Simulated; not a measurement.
# CS+ (quartet): PBE, BLYP, r2SCAN, B97M-V, PBE0, B3LYP, wB97M-V, B2PLYP over vertical gaps between states, def2-QZVPP

Aim: run CS+ (quartet) with these functionals over vertical gaps between states, and hold them against the top wave-function level at the same points.

Method: def2-QZVPP, all electrons in the functionals, frozen cores in the correlation of double hybrids and RPA; program: unnamed code, Gaussian basis.

To be run: PBE, BLYP, r2SCAN, B97M-V, PBE0, B3LYP, wB97M-V, B2PLYP, at charge 1, quartet; charge 1, doublet; charge 1, sextet.

**1. The system**

The geometry is a PBE0/def2-TZVP stationary point (not a proven minimum).

2 atoms, charge 1, spin multiplicity 4.

Atoms are counted from 1 here; the program's logs count them from 0.

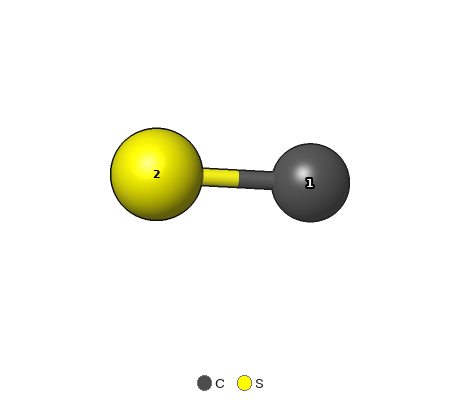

The geometry (carbon dark grey, sulfur yellow); atoms are numbered from 1 in the order of the file.

No dispersion term is added; B97M-V, wB97M-V hold VV10 nonlocal correlation. B3LYP takes the VWN-RPA correlation.

The geometry shown and the zero of energy belong to the point charge 1, quartet. The yardstick, UCCSD(T), and other wave-function levels (R restricted, U unrestricted, valence and pair active spaces) come from earlier runs.

**2. PBE, charge 1, quartet**

in.yaml

```yaml
crystal:
  periodic: [false, false, false]
  atoms:
    - {symbol: C, position_ang: [0.000000, 0.000000, 0.000000]}
    - {symbol: S, position_ang: [0.000000, 0.000000, 1.653700]}
basis:
  gaussian: {orbitals: "def2-QZVPP.json"}
total_charge: 1
magnetization: {spin_polarized: true, initial_magnetization: 3}
hamiltonian: {xc: {name: PBE}}
output: {orbitals: {seedname: orbitals}}
```

Run with:

```
$ dft run in.yaml --threads 1 --pin off --events-out ev --progress --plain --max-ram 2393MiB
```

Standard output:

```text
Functional definition: PBE
  name "PBE"
  cite "Perdew, Burke & Ernzerhof, Phys. Rev. Lett. 77, 3865 (1996) doi:10.1103/PhysRevLett.77.3865"
  parent pbe
  parameter kappa = 0.804
  parameter beta = 0.06672455060314922
  exchange = pbe_x(kappa = kappa, mu = beta*pi^2/3)
  correlation = pbe_c(beta = beta)
491 factors; their error is unknown
mean field evaluation 1: about -11844.4991 eV, gradient 3.1e1 eV
mean field evaluation 2: about -11829.5120 eV, gradient 5.6e1 eV
mean field evaluation 4: about -11849.3821 eV, gradient 8.6e0 eV
mean field evaluation 8: about -11849.8142 eV, gradient 4.3e0 eV
mean field evaluation 16: about -11850.4460 eV, gradient 7.2e-2 eV
mean field evaluation 32: about -11846.2580 eV, gradient 1.9e1 eV
mean field evaluation 64: about -11850.4475 eV, gradient 3.0e-1 eV
mean field -11850.44599783 eV, -435.4958578994 hartree, gradient 1.1e-5 eV, S^2 3.773027; 8 other end points of the search recorded, 0 dependent functions left out
reference -11850.44603413 eV, -435.4958592335 hartree; 12, 9 occupied and 115, 118 virtual orbitals, 491 factors
Total energy: -11850.44603413 eV, -435.4958592335 hartree
```

Run time: 11 s. Hardware: 1 thread of Arm Neoverse V1, shared host.

From the report: ⟨S²⟩ of the determinant 3.773 (pure quartet: 3.75).

**3. PBE, charge 1, doublet**

in.yaml, as its differences from that of step 2:

```diff
@@ -8,3 +8,3 @@
 total_charge: 1
-magnetization: {spin_polarized: true, initial_magnetization: 3}
+magnetization: {spin_polarized: true, initial_magnetization: 1}
 hamiltonian: {xc: {name: PBE}}
```

The command is unchanged.

Standard output:

```text
Functional definition: PBE
  name "PBE"
  cite "Perdew, Burke & Ernzerhof, Phys. Rev. Lett. 77, 3865 (1996) doi:10.1103/PhysRevLett.77.3865"
  parent pbe
  parameter kappa = 0.804
  parameter beta = 0.06672455060314922
  exchange = pbe_x(kappa = kappa, mu = beta*pi^2/3)
  correlation = pbe_c(beta = beta)
491 factors; their error is unknown
mean field evaluation 1: about -11847.3380 eV, gradient 3.5e1 eV
mean field evaluation 2: about -11813.2950 eV, gradient 7.4e1 eV
mean field evaluation 4: about -11853.2723 eV, gradient 4.4e0 eV
mean field evaluation 8: about -11853.3750 eV, gradient 8.1e-2 eV
mean field evaluation 16: about -11853.3711 eV, gradient 6.5e-5 eV
mean field evaluation 32: about -11852.5427 eV, gradient 1.3e0 eV
mean field -11853.37111715 eV, -435.6033540519 hartree, gradient 1.4e-5 eV, S^2 0.805142; 6 other end points of the search recorded, 0 dependent functions left out
reference -11853.37114900 eV, -435.6033552221 hartree; 11, 10 occupied and 116, 117 virtual orbitals, 491 factors
Total energy: -11853.37114900 eV, -435.6033552221 hartree
```

Run time: 4.5 s. Hardware: 1 thread of Arm Neoverse V1, shared host.

From the report: ⟨S²⟩ of the determinant 0.805 (pure doublet: 0.75).

From charge 1, quartet: -2.925 eV.

**4. PBE, charge 1, sextet**

in.yaml, as its differences from that of step 3:

```diff
@@ -8,3 +8,3 @@
 total_charge: 1
-magnetization: {spin_polarized: true, initial_magnetization: 1}
+magnetization: {spin_polarized: true, initial_magnetization: 5}
 hamiltonian: {xc: {name: PBE}}
```

Same command.

Standard output:

```text
Functional definition: PBE
  name "PBE"
  cite "Perdew, Burke & Ernzerhof, Phys. Rev. Lett. 77, 3865 (1996) doi:10.1103/PhysRevLett.77.3865"
  parent pbe
  parameter kappa = 0.804
  parameter beta = 0.06672455060314922
  exchange = pbe_x(kappa = kappa, mu = beta*pi^2/3)
  correlation = pbe_c(beta = beta)
491 factors; their error is unknown
mean field evaluation 1: about -11843.4273 eV, gradient 2.7e1 eV
mean field evaluation 2: about -11839.3173 eV, gradient 3.7e1 eV
mean field evaluation 4: about -11847.4840 eV, gradient 2.2e0 eV
mean field evaluation 8: about -11847.5025 eV, gradient 2.2e-2 eV
mean field evaluation 16: about -11847.4982 eV, gradient 3.6e-5 eV
mean field -11847.49819700 eV, -435.3875282169 hartree, gradient 3.6e-5 eV, S^2 8.754777; 0 other end points of the search recorded, 0 dependent functions left out
reference -11847.49823855 eV, -435.3875297439 hartree; 13, 8 occupied and 114, 119 virtual orbitals, 491 factors
Total energy: -11847.49823855 eV, -435.3875297439 hartree
```

Wall time 2 s (1 thread of Arm Neoverse V1, shared host).

From the report: ⟨S²⟩ of the determinant 8.755 (pure sextet: 8.75).

From charge 1, quartet: +2.948 eV.

**5. BLYP, charge 1, quartet**

in.yaml, as its differences from that of step 4:

```diff
@@ -8,4 +8,3 @@
 total_charge: 1
-magnetization: {spin_polarized: true, initial_magnetization: 5}
-hamiltonian: {xc: {name: PBE}}
-output: {orbitals: {seedname: orbitals}}
+magnetization: {spin_polarized: true, initial_magnetization: 3}
+hamiltonian: {xc: {name: BLYP}}
```

Launched as before.

Standard output (excerpt; [...] marks lines left out):

```text
Functional definition: BLYP
  name "BLYP"
  cite "Becke, Phys. Rev. A 38, 3098 (1988) doi:10.1103/PhysRevA.38.3098"
  cite "Lee, Yang & Parr, Phys. Rev. B 37, 785 (1988) doi:10.1103/PhysRevB.37.785"
[...]
491 factors; their error is unknown
[...]
mean field -11856.38536990 eV, -435.7141257972 hartree, gradient 4.6e-5 eV, S^2 3.763269; 9 other end points of the search recorded, 0 dependent functions left out
reference -11856.38562098 eV, -435.7141350241 hartree; 12, 9 occupied and 115, 118 virtual orbitals, 491 factors
Total energy: -11856.38562098 eV, -435.7141350241 hartree
```

Run time: 14 s. Hardware: 1 thread of Arm Neoverse V1, shared host.

From the report: ⟨S²⟩ of the determinant 3.763 (pure quartet: 3.75).

**6. BLYP, charge 1, doublet**

in.yaml, as its differences from that of step 5:

```diff
@@ -8,3 +8,3 @@
 total_charge: 1
-magnetization: {spin_polarized: true, initial_magnetization: 3}
+magnetization: {spin_polarized: true, initial_magnetization: 1}
 hamiltonian: {xc: {name: BLYP}}
```

The command is unchanged.

Standard output:

```text
Functional definition: BLYP
  name "BLYP"
  cite "Becke, Phys. Rev. A 38, 3098 (1988) doi:10.1103/PhysRevA.38.3098"
  cite "Lee, Yang & Parr, Phys. Rev. B 37, 785 (1988) doi:10.1103/PhysRevB.37.785"
  parameter beta = 0.0042
  parameter a = 0.04918
  parameter b = 0.132
  parameter c = 0.2533
  parameter d = 0.349
  exchange = b88_x(beta = beta)
  correlation = lyp_c(a = a, b = b, c = c, d = d)
491 factors; their error is unknown
mean field evaluation 1: about -11852.6108 eV, gradient 3.8e1 eV
mean field evaluation 2: about -11815.5491 eV, gradient 7.7e1 eV
mean field evaluation 4: about -11859.2440 eV, gradient 5.7e0 eV
mean field evaluation 8: about -11859.4034 eV, gradient 6.8e-2 eV
mean field evaluation 16: about -11859.3999 eV, gradient 2.2e-5 eV
mean field evaluation 32: about -11859.3022 eV, gradient 1.8e0 eV
mean field -11859.39992640 eV, -435.8249087051 hartree, gradient 2.1e-5 eV, S^2 0.787549; 4 other end points of the search recorded, 0 dependent functions left out
reference -11859.40016837 eV, -435.8249175975 hartree; 11, 10 occupied and 116, 117 virtual orbitals, 491 factors
Total energy: -11859.40016837 eV, -435.8249175975 hartree
```

It took 4.7 s on 1 thread of Arm Neoverse V1, shared host.

From the report: ⟨S²⟩ of the determinant 0.788 (pure doublet: 0.75).

From charge 1, quartet: -3.015 eV.

**7. BLYP, charge 1, sextet**

in.yaml, as its differences from that of step 6:

```diff
@@ -8,3 +8,3 @@
 total_charge: 1
-magnetization: {spin_polarized: true, initial_magnetization: 1}
+magnetization: {spin_polarized: true, initial_magnetization: 5}
 hamiltonian: {xc: {name: BLYP}}
```

Same command.

Standard output:

```text
Functional definition: BLYP
  name "BLYP"
  cite "Becke, Phys. Rev. A 38, 3098 (1988) doi:10.1103/PhysRevA.38.3098"
  cite "Lee, Yang & Parr, Phys. Rev. B 37, 785 (1988) doi:10.1103/PhysRevB.37.785"
  parameter beta = 0.0042
  parameter a = 0.04918
  parameter b = 0.132
  parameter c = 0.2533
  parameter d = 0.349
  exchange = b88_x(beta = beta)
  correlation = lyp_c(a = a, b = b, c = c, d = d)
491 factors; their error is unknown
mean field evaluation 1: about -11848.8488 eV, gradient 2.8e1 eV
mean field evaluation 2: about -11844.1183 eV, gradient 3.8e1 eV
mean field evaluation 4: about -11853.1582 eV, gradient 2.4e0 eV
mean field evaluation 8: about -11853.1806 eV, gradient 1.8e-2 eV
mean field evaluation 16: about -11853.1762 eV, gradient 3.7e-5 eV
mean field -11853.17619639 eV, -435.5961908459 hartree, gradient 3.7e-5 eV, S^2 8.753671; 0 other end points of the search recorded, 0 dependent functions left out
reference -11853.17645919 eV, -435.5962005038 hartree; 13, 8 occupied and 114, 119 virtual orbitals, 491 factors
Total energy: -11853.17645919 eV, -435.5962005038 hartree
```

Run time: 2.4 s. Hardware: 1 thread of Arm Neoverse V1, shared host.

From the report: ⟨S²⟩ of the determinant 8.754 (pure sextet: 8.75).

From charge 1, quartet: +3.209 eV.

**8. r2SCAN, charge 1, quartet**

in.yaml, as its differences from that of step 7:

```diff
@@ -8,3 +8,3 @@
 total_charge: 1
-magnetization: {spin_polarized: true, initial_magnetization: 5}
-hamiltonian: {xc: {name: BLYP}}
+magnetization: {spin_polarized: true, initial_magnetization: 3}
+hamiltonian: {xc: {name: r2SCAN}}
```

Same command.

Standard output (excerpt; [...] marks lines left out):

```text
Functional definition: r2SCAN
  name "r2SCAN"
  cite "Furness, Kaplan, Ning, Perdew & Sun, J. Phys. Chem. Lett. 11, 8208 (2020) doi:10.1021/acs.jpclett.0c02405"
  cite "Furness, Kaplan, Ning, Perdew & Sun, J. Phys. Chem. Lett. 11, 9248 (2020) doi:10.1021/acs.jpclett.0c03077"
  parent r2scan
[...]
491 factors; their error is unknown
[...]
mean field -11855.22104859 eV, -435.6713377782 hartree, gradient 6.7e-5 eV, S^2 3.797442; 3 other end points of the search recorded, 0 dependent functions left out
reference -11855.22106103 eV, -435.6713382355 hartree; 12, 9 occupied and 115, 118 virtual orbitals, 491 factors
Total energy: -11855.22106103 eV, -435.6713382355 hartree
```

It took 10 s on 1 thread of Arm Neoverse V1, shared host.

From the report: ⟨S²⟩ of the determinant 3.797 (pure quartet: 3.75).

**9. r2SCAN, charge 1, doublet**

in.yaml, as its differences from that of step 8:

```diff
@@ -8,3 +8,3 @@
 total_charge: 1
-magnetization: {spin_polarized: true, initial_magnetization: 3}
+magnetization: {spin_polarized: true, initial_magnetization: 1}
 hamiltonian: {xc: {name: r2SCAN}}
```

The command is unchanged.

Standard output:

```text
Functional definition: r2SCAN
  name "r2SCAN"
  cite "Furness, Kaplan, Ning, Perdew & Sun, J. Phys. Chem. Lett. 11, 8208 (2020) doi:10.1021/acs.jpclett.0c02405"
  cite "Furness, Kaplan, Ning, Perdew & Sun, J. Phys. Chem. Lett. 11, 9248 (2020) doi:10.1021/acs.jpclett.0c03077"
  parent r2scan
  parameter k0 = 0.174
  parameter k1 = 0.065
  parameter a1 = 4.9479
  exchange = r2scan_x(k0 = k0, k1 = k1, a1 = a1)
  correlation = r2scan_c
491 factors; their error is unknown
mean field evaluation 1: about -11853.5364 eV, gradient 2.9e1 eV
mean field evaluation 2: about -11830.8841 eV, gradient 6.2e1 eV
mean field evaluation 4: about -11857.6776 eV, gradient 4.0e0 eV
mean field evaluation 8: about -11857.8149 eV, gradient 3.2e-1 eV
mean field evaluation 16: about -11857.8115 eV, gradient 1.8e-4 eV
mean field -11857.81154783 eV, -435.7665368693 hartree, gradient 5.7e-5 eV, S^2 0.961907; 2 other end points of the search recorded, 0 dependent functions left out
reference -11857.81155931 eV, -435.7665372915 hartree; 11, 10 occupied and 116, 117 virtual orbitals, 491 factors
Total energy: -11857.81155931 eV, -435.7665372915 hartree
```

Run time: 6 s. Hardware: 1 thread of Arm Neoverse V1, shared host.

From the report: ⟨S²⟩ of the determinant 0.962 (pure doublet: 0.75).

From charge 1, quartet: -2.590 eV.

**10. r2SCAN, charge 1, sextet**

in.yaml, as its differences from that of step 9:

```diff
@@ -8,3 +8,3 @@
 total_charge: 1
-magnetization: {spin_polarized: true, initial_magnetization: 1}
+magnetization: {spin_polarized: true, initial_magnetization: 5}
 hamiltonian: {xc: {name: r2SCAN}}
```

The command is unchanged.

Standard output:

```text
Functional definition: r2SCAN
  name "r2SCAN"
  cite "Furness, Kaplan, Ning, Perdew & Sun, J. Phys. Chem. Lett. 11, 8208 (2020) doi:10.1021/acs.jpclett.0c02405"
  cite "Furness, Kaplan, Ning, Perdew & Sun, J. Phys. Chem. Lett. 11, 9248 (2020) doi:10.1021/acs.jpclett.0c03077"
  parent r2scan
  parameter k0 = 0.174
  parameter k1 = 0.065
  parameter a1 = 4.9479
  exchange = r2scan_x(k0 = k0, k1 = k1, a1 = a1)
  correlation = r2scan_c
491 factors; their error is unknown
mean field evaluation 1: about -11849.1123 eV, gradient 2.4e1 eV
mean field evaluation 2: about -11847.5948 eV, gradient 2.9e1 eV
mean field evaluation 4: about -11852.5708 eV, gradient 1.5e0 eV
mean field evaluation 8: about -11852.5797 eV, gradient 3.7e-2 eV
mean field evaluation 16: about -11852.5753 eV, gradient 7.1e-5 eV
mean field -11852.57530365 eV, -435.5741084451 hartree, gradient 7.1e-5 eV, S^2 8.760680; 0 other end points of the search recorded, 0 dependent functions left out
reference -11852.57531755 eV, -435.5741089558 hartree; 13, 8 occupied and 114, 119 virtual orbitals, 491 factors
Total energy: -11852.57531755 eV, -435.5741089558 hartree
```

Run time: 4.5 s. Hardware: 1 thread of Arm Neoverse V1, shared host.

From the report: ⟨S²⟩ of the determinant 8.761 (pure sextet: 8.75).

From charge 1, quartet: +2.646 eV.

**11. B97M-V, charge 1, quartet**

in.yaml, as its differences from that of step 10:

```diff
@@ -8,3 +8,3 @@
 total_charge: 1
-magnetization: {spin_polarized: true, initial_magnetization: 5}
-hamiltonian: {xc: {name: r2SCAN}}
+magnetization: {spin_polarized: true, initial_magnetization: 3}
+hamiltonian: {xc: {name: B97M-V}}
```

Same command.

Standard output (excerpt; [...] marks lines left out):

```text
Functional definition: B97M-V
  name "B97M-V"
  cite "Mardirossian & Head-Gordon, J. Chem. Phys. 142, 074111 (2015) doi:10.1063/1.4907719"
  cite "Becke, J. Chem. Phys. 107, 8554 (1997) doi:10.1063/1.475007"
  cite "Vydrov & Van Voorhis, J. Chem. Phys. 133, 244103 (2010) doi:10.1063/1.3521275"
  # Of w^i u^j: cxij and so on, Table III.
[...]
  gx(w, u) = cx00 + cx01*u + cx02*u^2 + (cx10 + cx11*u)*w
  gss(w, u) = css00 + css02*u^2 + css10*w + (css32*w^3 + css42*w^4)*u^2
  gos(w, u) = cos00 + cos01*u + cos03*u^3 + cos10*w + cos32*w^3*u^2
[...]
      + integral(e_c_pw_mod_opposite_spin*gos(b97_w_opposite, b97_u_opposite)) + vv10(b, c)
491 factors; their error is unknown
[...]
mean field -11853.49449307 eV, -435.6078880333 hartree, gradient 4.1e-5 eV, S^2 3.785168; 6 other end points of the search recorded, 0 dependent functions left out
reference -11853.49454485 eV, -435.6078899361 hartree; 12, 9 occupied and 115, 118 virtual orbitals, 491 factors
Total energy: -11853.49454485 eV, -435.6078899361 hartree
```

Wall time 27 s (1 thread of Arm Neoverse V1, shared host).

From the report: ⟨S²⟩ of the determinant 3.785 (pure quartet: 3.75).

**12. B97M-V, charge 1, doublet**

in.yaml, as its differences from that of step 11:

```diff
@@ -8,3 +8,3 @@
 total_charge: 1
-magnetization: {spin_polarized: true, initial_magnetization: 3}
+magnetization: {spin_polarized: true, initial_magnetization: 1}
 hamiltonian: {xc: {name: B97M-V}}
```

Same command.

Standard output (excerpt; [...] marks lines left out):

```text
Functional definition: B97M-V
  name "B97M-V"
  cite "Mardirossian & Head-Gordon, J. Chem. Phys. 142, 074111 (2015) doi:10.1063/1.4907719"
  cite "Becke, J. Chem. Phys. 107, 8554 (1997) doi:10.1063/1.475007"
  cite "Vydrov & Van Voorhis, J. Chem. Phys. 133, 244103 (2010) doi:10.1063/1.3521275"
  # Of w^i u^j: cxij and so on, Table III.
[...]
  gx(w, u) = cx00 + cx01*u + cx02*u^2 + (cx10 + cx11*u)*w
  gss(w, u) = css00 + css02*u^2 + css10*w + (css32*w^3 + css42*w^4)*u^2
  gos(w, u) = cos00 + cos01*u + cos03*u^3 + cos10*w + cos32*w^3*u^2
[...]
      + integral(e_c_pw_mod_opposite_spin*gos(b97_w_opposite, b97_u_opposite)) + vv10(b, c)
491 factors; their error is unknown
[...]
mean field -11856.25371306 eV, -435.7092874976 hartree, gradient 1.3e-5 eV, S^2 0.881196; 3 other end points of the search recorded, 0 dependent functions left out
reference -11856.25375998 eV, -435.7092892220 hartree; 11, 10 occupied and 116, 117 virtual orbitals, 491 factors
Total energy: -11856.25375998 eV, -435.7092892220 hartree
```

Wall time 8 s (1 thread of Arm Neoverse V1, shared host).

From the report: ⟨S²⟩ of the determinant 0.881 (pure doublet: 0.75).

From charge 1, quartet: -2.759 eV.

**13. B97M-V, charge 1, sextet**

in.yaml, as its differences from that of step 12:

```diff
@@ -8,3 +8,3 @@
 total_charge: 1
-magnetization: {spin_polarized: true, initial_magnetization: 1}
+magnetization: {spin_polarized: true, initial_magnetization: 5}
 hamiltonian: {xc: {name: B97M-V}}
```

Same command.

Standard output (excerpt; [...] marks lines left out):

```text
Functional definition: B97M-V
  name "B97M-V"
  cite "Mardirossian & Head-Gordon, J. Chem. Phys. 142, 074111 (2015) doi:10.1063/1.4907719"
  cite "Becke, J. Chem. Phys. 107, 8554 (1997) doi:10.1063/1.475007"
  cite "Vydrov & Van Voorhis, J. Chem. Phys. 133, 244103 (2010) doi:10.1063/1.3521275"
  # Of w^i u^j: cxij and so on, Table III.
[...]
  gx(w, u) = cx00 + cx01*u + cx02*u^2 + (cx10 + cx11*u)*w
  gss(w, u) = css00 + css02*u^2 + css10*w + (css32*w^3 + css42*w^4)*u^2
  gos(w, u) = cos00 + cos01*u + cos03*u^3 + cos10*w + cos32*w^3*u^2
[...]
      + integral(e_c_pw_mod_opposite_spin*gos(b97_w_opposite, b97_u_opposite)) + vv10(b, c)
491 factors; their error is unknown
[...]
mean field -11850.71811411 eV, -435.5058579881 hartree, gradient 1.7e-5 eV, S^2 8.759213; 0 other end points of the search recorded, 0 dependent functions left out
reference -11850.71817182 eV, -435.5058601090 hartree; 13, 8 occupied and 114, 119 virtual orbitals, 491 factors
Total energy: -11850.71817182 eV, -435.5058601090 hartree
```

Wall time 7.5 s (1 thread of Arm Neoverse V1, shared host).

From the report: ⟨S²⟩ of the determinant 8.759 (pure sextet: 8.75).

From charge 1, quartet: +2.776 eV.

**14. PBE0, charge 1, quartet**

in.yaml, as its differences from that of step 13:

```diff
@@ -8,3 +8,4 @@
 total_charge: 1
-magnetization: {spin_polarized: true, initial_magnetization: 5}
-hamiltonian: {xc: {name: B97M-V}}
+magnetization: {spin_polarized: true, initial_magnetization: 3}
+hamiltonian: {xc: {name: PBE0}}
+output: {orbitals: {seedname: orbitals}}
```

Same command.

Standard output:

```text
Functional definition: PBE0
  name "PBE0"
  cite "Adamo & Barone, J. Chem. Phys. 110, 6158 (1999) doi:10.1063/1.478522"
  cite "Perdew, Burke & Ernzerhof, Phys. Rev. Lett. 77, 3865 (1996) doi:10.1103/PhysRevLett.77.3865"
  parent pbe
  parameter a = 0.25
  parameter kappa = 0.804
  parameter beta = 0.06672455060314922
  exchange = (1 - a)*pbe_x(kappa = kappa, mu = beta*pi^2/3) + a*exact_x
  correlation = pbe_c(beta = beta)
539 factors; their error is unknown
mean field evaluation 1: about -11848.7080 eV, gradient 2.2e1 eV
mean field evaluation 2: about -11846.1048 eV, gradient 2.9e1 eV
mean field evaluation 4: about -11851.2281 eV, gradient 1.8e0 eV
mean field evaluation 8: about -11851.2690 eV, gradient 6.8e-2 eV
mean field evaluation 16: about -11851.2808 eV, gradient 4.7e-5 eV
mean field -11851.28084718 eV, -435.5265380472 hartree, gradient 3.5e-6 eV, S^2 3.791888; 0 other end points of the search recorded, 0 dependent functions left out
reference -11851.28087441 eV, -435.5265390478 hartree; 12, 9 occupied and 115, 118 virtual orbitals, 539 factors
Total energy: -11851.28087441 eV, -435.5265390478 hartree
```

Run time: 2.3 s. Hardware: 1 thread of Arm Neoverse V1, shared host.

From the report: ⟨S²⟩ of the determinant 3.792 (pure quartet: 3.75).

**15. PBE0, charge 1, doublet**

in.yaml, as its differences from that of step 14:

```diff
@@ -8,3 +8,3 @@
 total_charge: 1
-magnetization: {spin_polarized: true, initial_magnetization: 3}
+magnetization: {spin_polarized: true, initial_magnetization: 1}
 hamiltonian: {xc: {name: PBE0}}
```

Same command.

Standard output:

```text
Functional definition: PBE0
  name "PBE0"
  cite "Adamo & Barone, J. Chem. Phys. 110, 6158 (1999) doi:10.1063/1.478522"
  cite "Perdew, Burke & Ernzerhof, Phys. Rev. Lett. 77, 3865 (1996) doi:10.1103/PhysRevLett.77.3865"
  parent pbe
  parameter a = 0.25
  parameter kappa = 0.804
  parameter beta = 0.06672455060314922
  exchange = (1 - a)*pbe_x(kappa = kappa, mu = beta*pi^2/3) + a*exact_x
  correlation = pbe_c(beta = beta)
539 factors; their error is unknown
mean field evaluation 1: about -11851.4434 eV, gradient 2.2e1 eV
mean field evaluation 2: about -11845.1374 eV, gradient 3.8e1 eV
mean field evaluation 4: about -11853.7388 eV, gradient 1.8e0 eV
mean field evaluation 8: about -11853.8274 eV, gradient 3.4e-1 eV
mean field evaluation 16: about -11853.8450 eV, gradient 1.8e-3 eV
mean field evaluation 32: about -11853.7787 eV, gradient 3.1e0 eV
mean field -11853.84502885 eV, -435.6207699855 hartree, gradient 2.4e-5 eV, S^2 0.941060; 3 other end points of the search recorded, 0 dependent functions left out
reference -11853.84505298 eV, -435.6207708721 hartree; 11, 10 occupied and 116, 117 virtual orbitals, 539 factors
Total energy: -11853.84505298 eV, -435.6207708721 hartree
```

It took 3.5 s on 1 thread of Arm Neoverse V1, shared host.

From the report: ⟨S²⟩ of the determinant 0.941 (pure doublet: 0.75).

From charge 1, quartet: -2.564 eV.

[end of part 1 of 2]
